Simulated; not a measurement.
**Polarisability and absorbance of two-dimensional CdF2 (model structure)**

Aim: how much light one layer of CdF2 (model structure) absorbs, and at which energies. The cell was made here by substitution or stacking, whether or not such a phase is known.

Main program and level: unnamed code; DFT, PBE, plane-wave PAW, default files, scalar-relativistic, independent-particle optical response without local fields.

## Step 1: Starting point

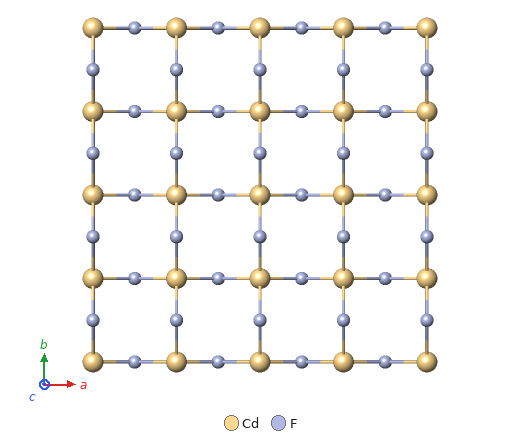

Start, viewed from above; cadmium orange, fluorine light blue. 4×4×1 cells are drawn. Some periodic images of atoms are drawn too.

The cell holds 3 atoms: 1 Cd and 2 F. Cell: a = 3.128 Å, b = 3.128 Å, c = 28.211 Å, α = 90.0°, β = 90.0°, γ = 90.0°. All Cl replaced by F in a single layer of CdCl2. Vacuum lies along c. The height across the vacuum is the one that the program set for its solve, not the one typed.

## Step 2: Relaxation

Spectra hang on bond lengths, so the cell is first brought to its minimum.

This step: DFT, PBE, plane-wave PAW, default files, scalar-relativistic, relaxation.

input.yaml reads:

```yaml
crystal:
  lattice:
    - [3.12810118, 0.0, 0.0]
    - [0.0, 3.12810118, 0.0]
    - [0.0, 0.0, 18.87485745]
  atoms:
    - { symbol: Cd, position: [0.0, 0.0, 0.5] }
    - { symbol: F, position: [0.5, 0.0, 0.44157016] }
    - { symbol: F, position: [0.0, 0.5, 0.55842984] }
  periodic: [true, true, false]
kpoints:
  mp_grid: { grid: [9, 9, 1] }
scf:
  occupations: { method: fermi_dirac, width: 0.05 }
hamiltonian:
  xc: pbe
  pseudopotentials: { kind: paw }
output:
  forces: true
  stress: true
relax:
  f_tol: 0.02
  max_steps: 50
  cell: {}
```

On the command line:

```bash
dft run input.yaml --threads 4 --pin off --max-ram 8192MiB --backend cpu --events-out ev --progress --plain --runs-dir out
```

Numbers of over 12 decimals in the logs are rounded to 6 here.

Output:

```text
Warning: crystal.periodic: the lattice vector that does not repeat stood 0.000° off the slab's normal, 18.875 Å along it as the deck builds it. The run solves the slab on a vector along the normal, 28.211 Å long, with every atom where it was (on the deck's vector they left 16.67 Å outside them, and the widest stretch free of ions among them is 1.10 Å). A fractional position that the run reports is one of the run's ce [...]
crystal.periodic: the lattice vector that does not repeat stood 0.000° off the slab's normal, 18.875 Å along it as the deck builds it. The run solves the slab on a vector along the normal, 28.211 Å long, with every atom where it was (on the deck's vector they left 16.67 Å outside them, and the widest stretch free of ions among them is 1.10 Å). A fractional position that the run reports is one of the run's cell, which [...]
Engine: dft, x86_64-unknown-linux-gnu
Pseudopotentials: kind: paw
Pseudopotential: Cd, paw, valence charge 20, recommended cutoff 420 eV (normal), Cd.paw
Pseudopotential: F, paw, valence charge 7, recommended cutoff 420 eV (normal), F.paw
Functional definition: PBE
  parameter kappa = 0.804
  parameter beta = 0.066725
  exchange = pbe_x(kappa = kappa, mu = beta*pi^2/3)
  correlation = pbe_c(beta = beta)
Crystal: 3 atoms, lattice volume = 276.049 Å³
Basis set: ecut = 420 eV, 5439 PW (Γ), exchange–correlation on 48×48×384 points (8 copies of the dense FFT grid, shifted against one another)
Bands: 21, of which v1, the nominal top of the filled ones, is band 17 counted from 1 (16 counted from 0)
Symmetry: 8 space group operations
Space group: P-4m2 (ITA 115), of the structure as read, at distance tolerance 6.5e-5 Å
k-points: 15 of 81
Non-local potential: Cd, projectors of the file, l = 0: 3, l = 1: 2, l = 2: 2, l = 3: 1
Non-local potential: F, projectors of the file, l = 0: 2, l = 1: 2, l = 2: 1
PAW form: soft (Blöchl's): semilocal exchange-correlation on the pseudo side does not see the compensation charge
PAW one-centre angular grid: Cd, 590 points (default); XC on 64 Gauss nodes
PAW one-centre angular grid: F, 110 points (default); XC on 64 Gauss nodes
Initial density: superposition of atomic densities (neutral atoms: chi_scale 0, normalization atom), corrected by the library's trained network
Initial wavefunctions: pseudopotential atomic-orbital guess
Functional: x = pbe(κ = 0.804, μ = 0.219515), c = pbe(β = 0.066725)
SCF iter   1: F=—  HF=-9869.498481 eV  |F-HF|=—  |Δ(HF+E_count)|=         —  Δρ=1.87e-3  dr2=8.90e-3  ethr=1.77e-3  ⟨swp⟩=10.5  Hψ=2152  notcnv=0
preconditioner: auto → none  [insulator: Δε(μ)=3.525 eV  Ē_g=15.524 eV  σ=0.050 eV  W_gap=1.00  n_scr=16 (ndim 8)  ℏωp=11.4 eV  f_vac=0.833  D(μ)=0.00/eV (n_scr^D=0)  ε∞_Penn≈1.5]
SCF iter   2: F=—  HF=-9869.497885 eV  |F-HF|=—  |Δ(HF+E_count)|=   5.96e-4  Δρ=1.20e-3  dr2=2.54e-3  ethr=2.62e-5  ⟨swp⟩=3.5  Hψ=936  notcnv=0
SCF iter   3: F=—  HF=-9869.497337 eV  |F-HF|=—  |Δ(HF+E_count)|=   5.48e-4  Δρ=2.70e-4  dr2=2.04e-4  ethr=7.48e-6  ⟨swp⟩=2.6  Hψ=599  notcnv=0
SCF iter   4: F=—  HF=-9869.497563 eV  |F-HF|=—  |Δ(HF+E_count)|=   2.26e-4  Δρ=9.52e-5  dr2=2.44e-5  ethr=6.01e-7  ⟨swp⟩=3.6  Hψ=693  notcnv=0
SCF iter   5: F=—  HF=-9869.497743 eV  |F-HF|=—  |Δ(HF+E_count)|=   1.80e-4  Δρ=1.73e-5  dr2=8.21e-7  ethr=7.17e-8  ⟨swp⟩=3.3  Hψ=657  notcnv=0
SCF iter   6: F=-9869.497752 eV  HF=-9869.497752 eV  |F-HF|=4.66e-8  |Δ(HF+E_count)|=   9.51e-6  Δρ=5.29e-6  dr2=2.80e-8  ethr=2.94e-10  ⟨swp⟩=8.6  Hψ=1778  notcnv=0
SCF 1 converged in 6 iterations: F = -9869.497752 eV  dr2 = 2.80e-8
  greatest PAW one-centre occupation: 1.001 electrons in one spin orbital (limit 2), on the Cd atom at site 0 (counted from 0), in its partial waves of l = 1
relax step   1: F+E_penalty+E_count = -9869.49775237 eV  Δ(F+E_penalty+E_count) = +0.000e0 eV  max|allowed force component| = 4.525e0 eV/Å  Δτ_max = 0.0000 Å  P = +21.018 N/m  Ω = 276.049 Å³  fix = [c, alpha, beta]  reactions: c +0.000 N/m  (6 SCF iters, dr2 threshold 1.00e-7 eV, accepted)
Crystal: 3 atoms, lattice volume = 303.738 Å³
Basis set: ecut = 420 eV, 6023 PW (Γ), exchange–correlation on 48×48×384 points (8 copies of the dense FFT grid, shifted against one another)
Initial density: handed on by an earlier stage of this run
Initial wavefunctions: those handed on with the density
iter 1 solved again at ethr=5.19e-4 eV; its pass at ethr=3.10e-3 eV (dr2=1.76e-1 eV) is discarded
SCF iter   1: F=—  HF=-9870.962088 eV  |F-HF|=—  |Δ(HF+E_count)|=         —  Δρ=9.78e-3  dr2=1.76e-1  ethr=5.19e-4  ⟨swp⟩=2.1  Hψ=2296  notcnv=0
preconditioner: auto → none  [insulator: Δε(μ)=3.452 eV  Ē_g=14.527 eV  σ=0.050 eV  W_gap=1.00  n_scr=16 (ndim 8)  ℏωp=10.9 eV  f_vac=0.832  D(μ)=0.00/eV (n_scr^D=0)  ε∞_Penn≈1.6]
SCF iter   2: F=—  HF=-9870.905715 eV  |F-HF|=—  |Δ(HF+E_count)|=   5.64e-2  Δρ=3.72e-3  dr2=2.56e-2  ethr=5.17e-4  ⟨swp⟩=3.9  Hψ=659  notcnv=0
SCF iter   3: F=—  HF=-9870.900044 eV  |F-HF|=—  |Δ(HF+E_count)|=   5.67e-3  Δρ=1.62e-3  dr2=3.07e-3  ethr=7.52e-5  ⟨swp⟩=2.9  Hψ=637  notcnv=0
SCF iter   4: F=—  HF=-9870.899921 eV  |F-HF|=—  |Δ(HF+E_count)|=   1.24e-4  Δρ=5.82e-4  dr2=2.63e-4  ethr=9.02e-6  ⟨swp⟩=3.4  Hψ=734  notcnv=0
SCF iter   5: F=—  HF=-9870.900185 eV  |F-HF|=—  |Δ(HF+E_count)|=   2.65e-4  Δρ=2.06e-4  dr2=3.60e-5  ethr=7.73e-7  ⟨swp⟩=2.5  Hψ=525  notcnv=0
SCF iter   6: F=—  HF=-9870.900227 eV  |F-HF|=—  |Δ(HF+E_count)|=   4.12e-5  Δρ=2.27e-5  dr2=6.88e-7  ethr=1.06e-7  ⟨swp⟩=2.8  Hψ=608  notcnv=0
SCF iter   7: F=-9870.900228 eV  HF=-9870.900228 eV  |F-HF|=3.97e-9  |Δ(HF+E_count)|=   1.04e-6  Δρ=1.74e-6  dr2=4.88e-9  ethr=8.82e-10  ⟨swp⟩=6.3  Hψ=1390  notcnv=0
SCF 2 converged in 7 iterations: F = -9870.900228 eV  dr2 = 4.88e-9
  greatest PAW one-centre occupation: 1.000 electrons in one spin orbital (limit 2), on the Cd atom at site 0 (counted from 0), in its partial waves of l = 1
relax step   2: F+E_penalty+E_count = -9870.90022768 eV  Δ(F+E_penalty+E_count) = -1.402e0 eV  max|allowed force component| = 1.259e0 eV/Å  Δτ_max = 0.1105 Å  P = +6.963 N/m  Ω = 303.738 Å³  energy of the carried Pulay correction = -1.536e-2 eV  fix = [c, alpha, beta]  reactions: c +0.000 N/m  (7 SCF iters, dr2 threshold 3.00e-7 eV, accepted)
Crystal: 3 atoms, lattice volume = 326.257 Å³
Basis set: ecut = 420 eV, 6411 PW (Γ), exchange–correlation on 48×48×384 points (8 copies of the dense FFT grid, shifted against one another)
iter 1 solved again at ethr=6.85e-5 eV; its pass at ethr=3.10e-3 eV (dr2=2.33e-2 eV) is discarded
[...]
relax step   7: F+E_penalty+E_count = -9871.31040440 eV  Δ(F+E_penalty+E_count) = -1.569e-1 eV  max|allowed force component| = 7.199e-3 eV/Å  Δτ_max = 0.0000 Å  P = +2.341 N/m  Ω = 338.602 Å³  fix = [c, alpha, beta]  reactions: c +0.000 N/m  stress off target by 2.34e0 N/m on what of the cell is left free  SCF on the basis re-selected at this cell (its energy is not comparable with the rows above)  (8 SCF iters)
relax step   8: F+E_penalty+E_count = -9871.38620186 eV  Δ(F+E_penalty+E_count) = -7.580e-2 eV  max|allowed force component| = 3.163e-3 eV/Å  Δτ_max = 0.0674 Å  P = +1.516 N/m  Ω = 359.568 Å³  energy of the carried Pulay correction = -1.337e-2 eV  fix = [c, alpha, beta]  reactions: c +0.000 N/m  (6 SCF iters, dr2 threshold 3.00e-7 eV, accepted)
relax step   9: F+E_penalty+E_count = -9871.41237587 eV  Δ(F+E_penalty+E_count) = -2.617e-2 eV  max|allowed force component| = 6.033e-2 eV/Å  Δτ_max = 0.0976 Å  P = -0.159 N/m  Ω = 390.908 Å³  energy of the carried Pulay correction = -4.545e-2 eV  fix = [c, alpha, beta]  reactions: c -0.000 N/m  (6 SCF iters, dr2 threshold 3.00e-7 eV, accepted)
relax step  10: F+E_penalty+E_count = -9871.41254403 eV  Δ(F+E_penalty+E_count) = -1.682e-4 eV  max|allowed force component| = 1.929e-2 eV/Å  Δτ_max = 0.0090 Å  P = -0.054 N/m  Ω = 391.339 Å³  energy of the carried Pulay correction = -4.589e-2 eV  fix = [c, alpha, beta]  reactions: c -0.000 N/m  (5 SCF iters, dr2 threshold 2.27e-7 eV, accepted)
relax step  11: F+E_penalty+E_count = -9871.41246655 eV  Δ(F+E_penalty+E_count) = +7.748e-5 eV  max|allowed force component| = 2.460e-4 eV/Å  Δτ_max = 0.0040 Å  P = -0.001 N/m  Ω = 391.482 Å³  energy of the carried Pulay correction = -4.604e-2 eV  fix = [c, alpha, beta]  reactions: c -0.000 N/m  (5 SCF iters, dr2 threshold 4.97e-9 eV, accepted)
relax step  12: F+E_penalty+E_count = -9871.48363339 eV  Δ(F+E_penalty+E_count) = -7.117e-2 eV  max|allowed force component| = 1.078e-4 eV/Å  Δτ_max = 0.0000 Å  P = +0.723 N/m  Ω = 391.482 Å³  fix = [c, alpha, beta]  reactions: c +0.000 N/m  stress off target by 7.23e-1 N/m on what of the cell is left free  SCF on the basis re-selected at this cell (its energy is not comparable with the rows above)  (8 SCF iters)
relax step  13: F+E_penalty+E_count = -9871.49186692 eV  Δ(F+E_penalty+E_count) = -8.234e-3 eV  max|allowed force component| = 2.399e-2 eV/Å  Δτ_max = 0.0761 Å  P = +0.022 N/m  Ω = 413.546 Å³  energy of the carried Pulay correction = -1.182e-2 eV  fix = [c, alpha, beta]  reactions: c +0.000 N/m  (6 SCF iters, dr2 threshold 3.00e-7 eV, accepted)
relax step  14: F+E_penalty+E_count = -9871.48986200 eV  Δ(F+E_penalty+E_count) = +2.005e-3 eV  max|allowed force component| = 3.208e-4 eV/Å  Δτ_max = 0.0194 Å  P = +0.002 N/m  Ω = 417.221 Å³  energy of the carried Pulay correction = -1.438e-2 eV  fix = [c, alpha, beta]  reactions: c +0.000 N/m  (6 SCF iters, dr2 threshold 3.60e-8 eV, accepted)
relax step  15: F+E_penalty+E_count = -9871.50665123 eV  Δ(F+E_penalty+E_count) = -1.679e-2 eV  max|allowed force component| = 3.176e-4 eV/Å  Δτ_max = 0.0000 Å  P = +0.098 N/m  Ω = 417.221 Å³  fix = [c, alpha, beta]  reactions: c +0.000 N/m  stress off target by 9.85e-2 N/m on what of the cell is left free  SCF on the basis re-selected at this cell (its energy is not comparable with the rows above)  (7 SCF iters)
relax step  16: F+E_penalty+E_count = -9871.50565053 eV  Δ(F+E_penalty+E_count) = +1.001e-3 eV  max|allowed force component| = 1.374e-3 eV/Å  Δτ_max = 0.0132 Å  P = +0.006 N/m  Ω = 420.744 Å³  energy of the carried Pulay correction = -1.420e-3 eV  fix = [c, alpha, beta]  reactions: c +0.000 N/m  (6 SCF iters, dr2 threshold 1.63e-8 eV, accepted)
iter 1 solved again at ethr=9.33e-7 eV; its pass at ethr=3.10e-3 eV (dr2=3.17e-4 eV) is discarded
SCF iter   1: F=—  HF=-9871.506842 eV  |F-HF|=—  |Δ(HF+E_count)|=         —  Δρ=3.39e-5  dr2=6.49e-7  ethr=9.33e-7  ⟨swp⟩=3.8  Hψ=2899  notcnv=0
eigensolver tolerance schedule: the retry pair's looser diagonalisation over-reported the residual by 487.80 of it (diagonalisation noise at 0.17 of the residual, at the tolerance the schedule requests for it); recorded, not acted on — ethr = c·dr2/N_el stays at c = 1.0e-1
preconditioner: auto → Resta (q_TF=auto, 1.794 Å⁻¹)  ε∞=1.5  [insulator: Δε(μ)=3.826 eV  Ē_g=13.631 eV  σ=0.050 eV  W_gap=1.00  n_scr=44 (ndim 8)  ℏωp=9.2 eV  f_vac=0.850  D(μ)=0.00/eV (n_scr^D=0)  ε∞_Penn≈1.5  vacuum switching on, ρ_ref=1.3e-2 e/Å³]
SCF iter   2: F=—  HF=-9871.506979 eV  |F-HF|=—  |Δ(HF+E_count)|=   1.37e-4  Δρ=1.55e-5  dr2=3.05e-7  ethr=1.91e-9  ⟨swp⟩=3.7  Hψ=793  notcnv=0
SCF iter   3: F=—  HF=-9871.507046 eV  |F-HF|=—  |Δ(HF+E_count)|=   6.69e-5  Δρ=8.56e-6  dr2=4.69e-8  ethr=8.96e-10  ⟨swp⟩=2.1  Hψ=423  notcnv=0
SCF iter   4: F=—  HF=-9871.507087 eV  |F-HF|=—  |Δ(HF+E_count)|=   4.06e-5  Δρ=5.79e-7  dr2=9.23e-10  ethr=1.38e-10  ⟨swp⟩=2.2  Hψ=550  notcnv=0
SCF iter   5: F=—  HF=-9871.507087 eV  |F-HF|=—  |Δ(HF+E_count)|=   3.27e-7  Δρ=2.16e-7  dr2=7.63e-11  ethr=2.71e-12  ⟨swp⟩=3.1  Hψ=590  notcnv=0
SCF iter   6: F=-9871.507087 eV  HF=-9871.507087 eV  |F-HF|=5.62e-9  |Δ(HF+E_count)|=   1.47e-7  Δρ=4.87e-8  dr2=4.45e-12  ethr=1.00e-12  ⟨swp⟩=7.7  Hψ=1663  notcnv=0
SCF 17 converged in 6 iterations: F = -9871.507087 eV  dr2 = 4.45e-12
relax step  17: F+E_penalty+E_count = -9871.50708700 eV  Δ(F+E_penalty+E_count) = -1.436e-3 eV  max|allowed force component| = 1.360e-3 eV/Å  Δτ_max = 0.0000 Å  P = +0.013 N/m  Ω = 420.744 Å³  fix = [c, alpha, beta]  reactions: c +0.000 N/m  stress off target by 1.31e-2 N/m on what of the cell is left free  SCF on the basis re-selected at this cell (its energy is not comparable with the rows above)  (6 SCF iters)
basis re-selected at this cell: Δ(F+E_penalty+E_count) = -1.436e-3 eV, ΔP = +0.007 N/m vs the last step (what re-selecting the basis moved, of the pressure what is left beyond the Pulay correction that the steps carried, after the strain that the cell walked since its last selection, with what the two solves' SCF thresholds leave and, on support functions, any second-order correction that the steps lacked; it is no m [...]
SCF converged after 6 iterations
Free energy (F): -9871.507087 eV
Harris-Foulkes:  -9871.507087 eV  (|F-HF|=5.62e-9)
Internal energy: -9871.507087 eV  (E = F + TS)
E sigma→0 (E₀):  -9871.507087 eV
Fermi energy:    -6.463141 eV
--- Per-component energies (eV) ---
  E_band       = -982.747252
  E_kinetic    = 915.552001
  E_local      = -48700.369737  (includes V_loc(G=0)·N_el)
  E_nonlocal   = 183.463764
  E_hartree    = 23859.048118
  E_xc         = -334.145015
  E_vxc        = -423.104782  (∫ρ·V_xc dr)
  E_paw        = -4486.857646  (= ΣΔE_a)
  E_vpaw       = -676.388821  (= ΣTr[D̂ρ^β])
  E_aug_tail   = 0.004096  (compensation charges beyond the density's cutoff)
  E_ewald      = 18691.797332
  E_smearing   = -0.000000  (= −TS)
  E_closure    = 0.000000  (closes the sum)
  Σ components = -9871.507087   (vs F -9871.507087, Δ=0.00e0)
--- Forces (eV/Å), atoms counted from 1 ---
  atom   1  Cd     0.00000000     0.00000000    -0.00000000
  atom   2  F      0.00000000     0.00000000     0.00136024
  atom   3  F      0.00000000     0.00000000    -0.00136024
  max |Σ_I F_I| component: 2.75e-16 eV/Å
--- 2D stress c σ (N/m, compression-positive) ---
        0.013057       0.000000      -0.000000
        0.000000       0.013057      -0.000000
       -0.000000      -0.000000       0.000000
  P = ½ c Tr σ = 0.0131 N/m
--- Relaxed structure (13 steps of the walk, 13 accepted, 4 SCFs on fresh bases) ---
  F+E_penalty+E_count = -9871.50708700 eV   max|allowed force component| = 1.360e-3 eV/Å   (the final SCF, on the basis selected at the relaxed cell)
  cell:  # Å, volume = 420.7439 Å³
    - [3.861859, 0.0, 0]
    - [0.0, 3.861859, 0.0]
    - [0, 0.0, 28.211420]
  atoms:
    - { symbol: Cd, position: [0, 0.0, 0.334525] }
    - { symbol: F, position: [0.500000, 0.0, 0.301331] }
    - { symbol: F, position: [0, 0.500000, 0.367719] }
```

Run time: 14 s. Hardware: 4 threads of AMD EPYC 9R45, shared host; peak memory 0.69 GiB.

With the open boundary the program solves in a cell lengthened to 28.2 Å along the normal; volumes below are of that cell.

Relaxation path:

```tsv
step	energy less that of the first step (eV)	largest force component (eV/Å)	volume (Å³)
1	0.0000	4.5251	276.05
2	-1.4025	1.2588	303.74
3	-1.6328	0.3305	326.26
4	-1.6521	0.0769	342.02
5	-1.6552	0.0498	339.05
6	-1.6558	0.0003	338.60
7*	-1.8127	0.0072	338.60
8	-1.8885	0.0032	359.57
9	-1.9146	0.0603	390.91
10	-1.9148	0.0193	391.34
11	-1.9147	0.0002	391.48
12*	-1.9859	0.0001	391.48
13	-1.9941	0.0240	413.55
14	-1.9921	0.0003	417.22
15*	-2.0089	0.0003	417.22
16	-2.0079	0.0014	420.74
17*	-2.0093	0.0014	420.74
```

Relaxation steps marked * repeat the geometry before them on a plane-wave basis chosen anew for their cell, so energy and pressure can jump there.

Forces are held to the 8 operations that the run works with; a distortion that breaks them can't arise in this run.

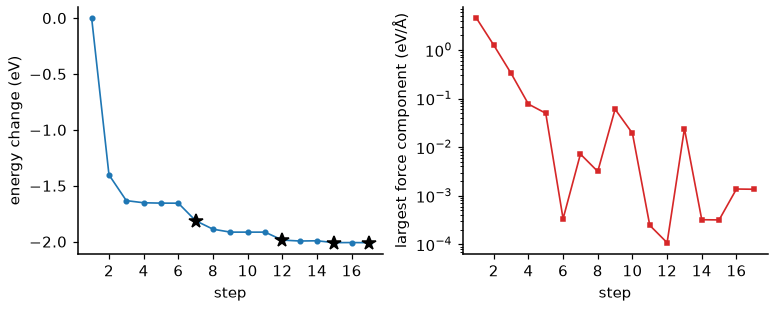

Energy and largest force along the relaxation. Stars mark steps on a basis chosen anew.

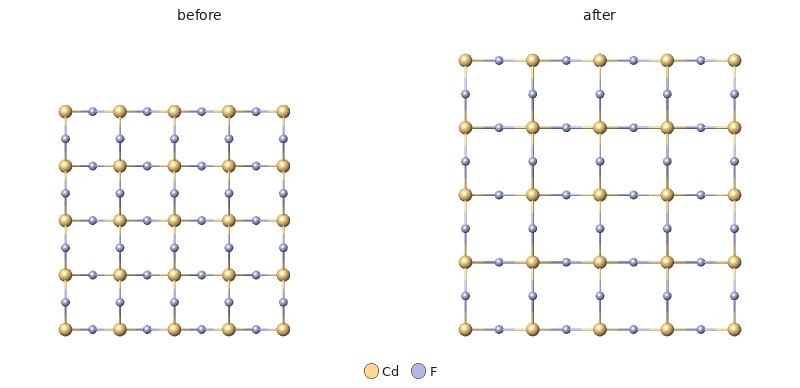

Before and after, at one scale.

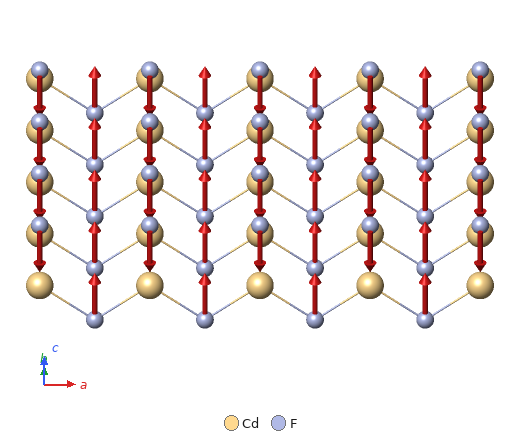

Displacements in the relaxation, exaggerated, measured against the changing cell; the longest in the cell stands for 0.17 Å. 4×4×1 cells are drawn. Some periodic images of atoms are drawn too.

```tsv
cell as run	before	after	change
a (Å)	3.128	3.862	+23.5 %
b (Å)	3.128	3.862	+23.5 %
```

The atoms that moved most (Å, along periodic axes as changes of fractional coordinates times the final cell, across vacuum about the mean position):

```tsv
atom	dx	dy	dz	length
F3	0.000	0.000	-0.166	0.166
F2	0.000	0.000	0.166	0.166
```

The relaxed structure:

```xyz
3
Lattice="3.8619 0.0000 0.0000 0.0000 3.8619 0.0000 0.0000 0.0000 28.2114" Properties=species:S:1:pos:R:3
Cd    0.0000    0.0000    9.4374
F     1.9309    0.0000    8.5010
F     0.0000    1.9309   10.3739
```

The relaxation ends with a largest force component of 0.0014 eV/Å.

(Part 1 of 2 ends here.)

[Logs are printed without paths, hosts, clocks, repeated set-up lines and the standing remarks that a program may print on its own settings, such as how far it seeks lower states.]

[Hosts, paths, dates, database ids (printed as entryN), source tags and the programs' standing remarks are cut or masked in the printed files.]
